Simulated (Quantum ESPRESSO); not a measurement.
## GdSF: which magnetic order is lowest

Does GdSF prefer parallel or opposed moments, or none?

Main program and level: Quantum ESPRESSO 7.5; PBE with U = 3.6 eV on Gd f (atomic projectors); plane waves with SSSP 1.3 efficiency PBE potentials, no spin-orbit coupling.

## (1) The starting structure

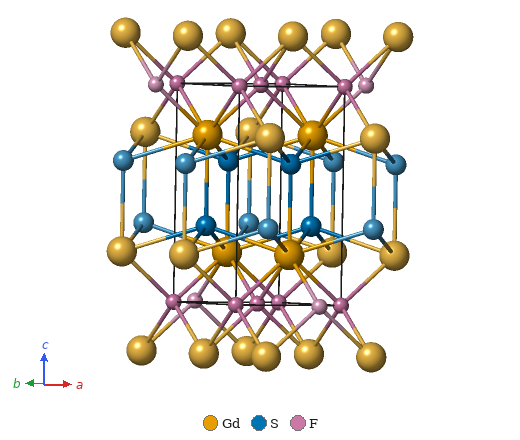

The cell as given, slightly off an axis (gadolinium orange, sulfur blue, fluorine pink). Some periodic images of atoms are drawn too.

The cell comes from the Crystallography Open Database.

## (2) Start 1: ferro ++

The signs are those of the starting moments on the seeded atoms, the atoms that are given a moment.

File pw.in:

```
&CONTROL
  calculation = 'scf'
  prefix = 'pwscf'
  outdir = './tmp'
  pseudo_dir = './pseudo'
  disk_io = 'nowf'
/
&SYSTEM
  ibrav = 0
  celldm(1) = 8
  nat = 6
  ntyp = 3
  ecutwfc = 50
  ecutrho = 400
  nbnd = 49
  occupations = 'smearing'
  smearing = 'fd'
  degauss = 0.00734986
  nspin = 2
  starting_magnetization(1) = 0.3889
  starting_magnetization(2) = 0
  starting_magnetization(3) = 0
/
&ELECTRONS
  conv_thr = 1.2d-08
  electron_maxstep = 150
  mixing_beta = 0.3
/
ATOMIC_SPECIES
Gd    157.2500 Gd.paw.z_18.atompaw.wentzcovitch.v1.2.upf
S      32.0600 s_pbe_v1.4.uspp.F.UPF
F      18.9984 f_pbe_v1.4.uspp.F.UPF
CELL_PARAMETERS alat
   0.9046355174349    0.0000000000000    0.0000000000000
   0.0000000000000    0.9046355174349    0.0000000000000
   0.0000000000000    0.0000000000000    1.6187630199310
ATOMIC_POSITIONS crystal
Gd      0.5000000000    0.0000000000    0.2295000000
Gd      0.0000000000    0.5000000000    0.7705000000
S       0.5000000000    0.0000000000    0.6450000000
S       0.0000000000    0.5000000000    0.3550000000
F       0.0000000000    0.0000000000    0.0000000000
F       0.5000000000    0.5000000000    0.0000000000
K_POINTS automatic
6 6 6 0 0 0
HUBBARD {atomic}
U Gd-4f 3.6000
```

Started as:

```bash
$ OMP_NUM_THREADS=1 mpirun -n 2 pw.x -nk 2 -in pw.in > pw.out
```

Log:

```text
Program PWSCF v.7.5 starts

     file Gd.paw.z_18.atompaw.wentzcovitch.v1.2.upf: wavefunction(s)  6S 0P 5D 0D 4F 0F renormalized
     Message from routine setup:
     using ibrav=0 with symmetry is DISCOURAGED, use correct ibrav instead

     K-points division:     npool     =       2
     Subspace diagonalization in iterative solution of the eigenvalue problem:

     G-vector sticks info
     --------------------
     sticks:   dense  smooth     PW     G-vecs:    dense   smooth      PW
     Sum        1669     845    241                91559    32527    5303

     Using Slab Decomposition

     bravais-lattice index     =            0
     lattice parameter (alat)  =       8.0000  a.u.
     unit-cell volume          =     678.2667 (a.u.)^3
     number of atoms/cell      =            6
     number of atomic types    =            3
     number of electrons       =        62.00
     number of Kohn-Sham states=           49
     kinetic-energy cutoff     =      50.0000  Ry
     charge density cutoff     =     400.0000  Ry
     scf convergence threshold =      1.2E-08
     mixing beta               =       0.3000
     number of iterations used =            8  plain     mixing
     Exchange-correlation=  SLA  PW   PBX  PBC
                           (   1   4   3   4   0   0   0)
     Hubbard projectors: atomic
     Hubbard parameters of DFT+U (Dudarev formulation) in eV:
     U(Gd-4f) =  3.6000

     Internal variables: lda_plus_u =T, lda_plus_u_kind = 0

     Internal variables: orbital_resolved =F, hub_pot_fix =F, apply_U = F

     celldm(1)=   8.000000  celldm(2)=   0.000000  celldm(3)=   0.000000
     celldm(4)=   0.000000  celldm(5)=   0.000000  celldm(6)=   0.000000

     crystal axes: (cart. coord. in units of alat)
               a(1) = (   0.904636   0.000000   0.000000 )
               a(2) = (   0.000000   0.904636   0.000000 )
               a(3) = (   0.000000   0.000000   1.618763 )

     reciprocal axes: (cart. coord. in units 2 pi/alat)
               b(1) = (  1.105418  0.000000  0.000000 )
               b(2) = (  0.000000  1.105418  0.000000 )
               b(3) = (  0.000000  0.000000  0.617756 )

     PseudoPot. # 1 for Gd read from file:
     Gd.paw.z_18.atompaw.wentzcovitch.v1.2.upf
     Pseudo is Projector augmented-wave + core cor, Zval = 18.0
     Generated using ATOMPAW code
     Shape of augmentation charge: BESSEL
     Using radial grid of 1110 points,  8 beta functions with:
                l(1) =   0
                l(2) =   0
                l(3) =   1
                l(4) =   1
                l(5) =   2
                l(6) =   2
                l(7) =   3
                l(8) =   3
     Q(r) pseudized with 0 coefficients

     PseudoPot. # 2 for S  read from file:
     s_pbe_v1.4.uspp.F.UPF
     Pseudo is Ultrasoft + core correction, Zval =  6.0
     Generated by new atomic code, or converted to UPF format
     Using radial grid of  907 points,  6 beta functions with:
                l(1) =   0
                l(2) =   0
                l(3) =   1
                l(4) =   1
                l(5) =   2
                l(6) =   2
     Q(r) pseudized with  8 coefficients,  rinner =    1.300   1.300   1.300
                                                       1.300   1.300

     PseudoPot. # 3 for F  read from file:
     f_pbe_v1.4.uspp.F.UPF
     Pseudo is Ultrasoft, Zval =  7.0
     Generated by new atomic code, or converted to UPF format
     Using radial grid of  799 points,  4 beta functions with:
                l(1) =   0
                l(2) =   0
                l(3) =   1
                l(4) =   1
     Q(r) pseudized with  8 coefficients,  rinner =    0.950   0.950   0.950

     atomic species   valence    mass     pseudopotential
     Gd               18.00   157.25000     Gd( 1.00)
     S                 6.00    32.06000     S ( 1.00)
     F                 7.00    18.99840     F ( 1.00)

     Starting magnetic structure
     atomic species   magnetization
     Gd              0.389
     S               0.000
     F               0.000

     16 Sym. Ops., with inversion, found ( 8 have fractional translation)

   Cartesian axes

     site n.     atom                  positions (alat units)
         1        Gd     tau(   1) = (   0.4523178   0.0000000   0.3715061  )
         2        Gd     tau(   2) = (   0.0000000   0.4523178   1.2472569  )
         3        S      tau(   3) = (   0.4523178   0.0000000   1.0441021  )
         4        S      tau(   4) = (   0.0000000   0.4523178   0.5746609  )
         5        F      tau(   5) = (   0.0000000   0.0000000   0.0000000  )
         6        F      tau(   6) = (   0.4523178   0.4523178   0.0000000  )

     number of k points=    40  Fermi-Dirac smearing, width (Ry)=  0.0073
                       cart. coord. in units 2pi/alat
        k(    1) = (   0.0000000   0.0000000   0.0000000), wk =   0.0046296
        k(    2) = (   0.0000000   0.0000000   0.1029593), wk =   0.0092593
        k(    3) = (   0.0000000   0.0000000   0.2059185), wk =   0.0092593
        k(    4) = (   0.0000000   0.0000000  -0.3088778), wk =   0.0046296
        k(    5) = (   0.0000000   0.1842363   0.0000000), wk =   0.0185185
        [... 35 further k-points ...]

     Dense  grid:    91559 G-vectors     FFT dimensions: (  48,  48,  90)

     Smooth grid:    32527 G-vectors     FFT dimensions: (  36,  36,  60)

     Generating pointlists ...
     new r_m :   0.2414 (alat units)  1.9316 (a.u.) for type    1
     new r_m :   0.2769 (alat units)  2.2148 (a.u.) for type    2
     new r_m :   0.2414 (alat units)  1.9316 (a.u.) for type    3

     Initial potential from superposition of free atoms

     starting charge      61.9896, renormalised to      62.0000

     STARTING HUBBARD OCCUPATIONS:

     =================== HUBBARD OCCUPATIONS ===================
     ------------------------ ATOM    1 ------------------------
     Tr[ns(  1)] (up, down, total) =   7.00000  0.00000  7.00000
     Atomic magnetic moment for atom   1 =   7.00000
     [... lines left out ...]
     ------------------------ ATOM    2 ------------------------
     Tr[ns(  2)] (up, down, total) =   7.00000  0.00000  7.00000
     Atomic magnetic moment for atom   2 =   7.00000
     [... lines left out ...]
     Number of occupied Hubbard levels =   14.0000

     Atomic wfc used for Hubbard projectors are NOT orthogonalized

     Starting wfcs are   80 randomized atomic wfcs
     Checking if some PAW data can be deallocated...

     Self-consistent Calculation

     iteration #  1     ecut=    50.00 Ry     beta= 0.30
     Davidson diagonalization with overlap
     ethr =  1.00E-02,  avg # of iterations =  3.5

     =================== HUBBARD OCCUPATIONS ===================
     ------------------------ ATOM    1 ------------------------
     Tr[ns(  1)] (up, down, total) =   7.00917  0.05769  7.06686
     Atomic magnetic moment for atom   1 =   6.95149
     [... lines left out ...]
     ------------------------ ATOM    2 ------------------------
     Tr[ns(  2)] (up, down, total) =   7.00917  0.05769  7.06686
     Atomic magnetic moment for atom   2 =   6.95149
     [... lines left out ...]
     Number of occupied Hubbard levels =   14.1337

     total energy              =   -1514.05209540 Ry
     estimated scf accuracy    <       0.96915899 Ry

     total magnetization       =    14.00 Bohr mag/cell
     absolute magnetization    =    14.56 Bohr mag/cell

     iteration #  2     ecut=    50.00 Ry     beta= 0.30
     Davidson diagonalization with overlap
     ethr =  1.56E-03,  avg # of iterations =  2.0

     total energy              =   -1514.29879805 Ry
     estimated scf accuracy    <       0.27126445 Ry

     total magnetization       =    14.00 Bohr mag/cell
     absolute magnetization    =    14.55 Bohr mag/cell

     iteration #  3     ecut=    50.00 Ry     beta= 0.30
     Davidson diagonalization with overlap
     ethr =  4.38E-04,  avg # of iterations =  1.8

     total energy              =   -1514.39639106 Ry
     estimated scf accuracy    <       0.09898221 Ry

     total magnetization       =    14.00 Bohr mag/cell
     absolute magnetization    =    14.48 Bohr mag/cell

     [... further iterations left out ...]

     iteration #  8     ecut=    50.00 Ry     beta= 0.30
     Davidson diagonalization with overlap
     ethr =  2.65E-08,  avg # of iterations =  2.6

     total energy              =   -1514.40233239 Ry
     estimated scf accuracy    <       0.00000410 Ry

     total magnetization       =    14.00 Bohr mag/cell
     absolute magnetization    =    14.25 Bohr mag/cell

     iteration #  9     ecut=    50.00 Ry     beta= 0.30
     Davidson diagonalization with overlap
     ethr =  6.62E-09,  avg # of iterations =  2.0

     total energy              =   -1514.40233412 Ry
     estimated scf accuracy    <       0.00000041 Ry

     total magnetization       =    14.00 Bohr mag/cell
     absolute magnetization    =    14.25 Bohr mag/cell

     iteration # 10     ecut=    50.00 Ry     beta= 0.30
     Davidson diagonalization with overlap
     ethr =  6.54E-10,  avg # of iterations =  4.3

     total energy              =   -1514.40233454 Ry
     estimated scf accuracy    <       0.00000003 Ry

     total magnetization       =    14.00 Bohr mag/cell
     absolute magnetization    =    14.25 Bohr mag/cell

     iteration # 11     ecut=    50.00 Ry     beta= 0.30
     Davidson diagonalization with overlap
     ethr =  5.07E-11,  avg # of iterations =  2.8

     Magnetic moment per site  (integrated on atomic sphere of radius R)
     atom   1 (R=0.241)  charge= 14.3176  magn=  6.9096
     atom   2 (R=0.241)  charge= 14.3176  magn=  6.9096
     atom   3 (R=0.277)  charge=  5.3004  magn= -0.0466
     atom   4 (R=0.277)  charge=  5.3004  magn= -0.0466
     atom   5 (R=0.241)  charge=  7.2430  magn= -0.0055
     atom   6 (R=0.241)  charge=  7.2430  magn= -0.0055

     End of self-consistent calculation

     =================== HUBBARD OCCUPATIONS ===================
     ------------------------ ATOM    1 ------------------------
     Tr[ns(  1)] (up, down, total) =   7.01039  0.07134  7.08172
     Atomic magnetic moment for atom   1 =   6.93905
     [... lines left out ...]
     ------------------------ ATOM    2 ------------------------
     Tr[ns(  2)] (up, down, total) =   7.01039  0.07134  7.08172
     Atomic magnetic moment for atom   2 =   6.93905
     [... lines left out ...]
     Number of occupied Hubbard levels =   14.1634

     [... lines left out ...]
     the Fermi energy is    11.7973 ev

!    total energy              =   -1514.40233455 Ry
     estimated scf accuracy    <          3.4E-09 Ry
     smearing contrib. (-TS)   =      -0.00001563 Ry
     internal energy E=F+TS    =   -1514.40231892 Ry

     The total energy is F=E-TS. E is the sum of the following terms:
     one-electron contribution =    -248.70457713 Ry
     hartree contribution      =     168.06666416 Ry
     xc contribution           =     -83.23489494 Ry
     ewald contribution        =    -419.46029805 Ry
     Hubbard energy            =       0.01590583 Ry
     one-center paw contrib.   =    -931.08511879 Ry

     total magnetization       =    14.00 Bohr mag/cell
     absolute magnetization    =    14.25 Bohr mag/cell

     convergence has been achieved in  11 iterations

=------------------------------------------------------------------------------=
   JOB DONE.
=------------------------------------------------------------------------------=
```

It took 2.8 min on 2 MPI ranks of Intel Xeon at 2.60GHz (Ice Lake), shared host; peak memory 1.4 GiB.

Spin moment in the atom's sphere by atom:

| atom | spin moment in the atom's sphere (μB) |
| --- | --- |
| Gd1 | 6.91 |
| Gd2 | 6.91 |
| S3 | -0.05 |
| S4 | -0.05 |
| F5 | -0.01 |
| F6 | -0.01 |

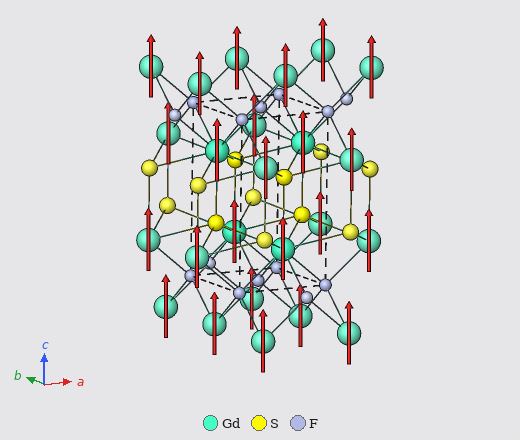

Spin moment in the atom's sphere as arrows, the longest 6.91 μB. Up and down stand for the sign. Arrows give size and sign along the axis of quantisation, drawn up and down the page. Some periodic images of atoms are drawn too.

Read from the output:

```
smearing term TS       : 2.13e-4 eV
magnetization          : 14 μB
absolute magnetization : 14.25 μB
final state            : ferromagnetic
```

(Part 1 of 2 ends here.)

[Logs and program files are shortened in this print: banners, set-up blocks, solver, clock and traceback lines can be left out without a mark of their own.]

[Logs are printed without paths, hosts, clocks, repeated set-up lines and the standing remarks that a program may print on its own settings, such as how far it seeks lower states.]

[Hosts, paths, dates, database ids (printed as entryN), source tags and the programs' standing remarks are cut or masked in the printed files.]

[Where a cell is said to come from a database of computed structures, the database is the Materials Project.]
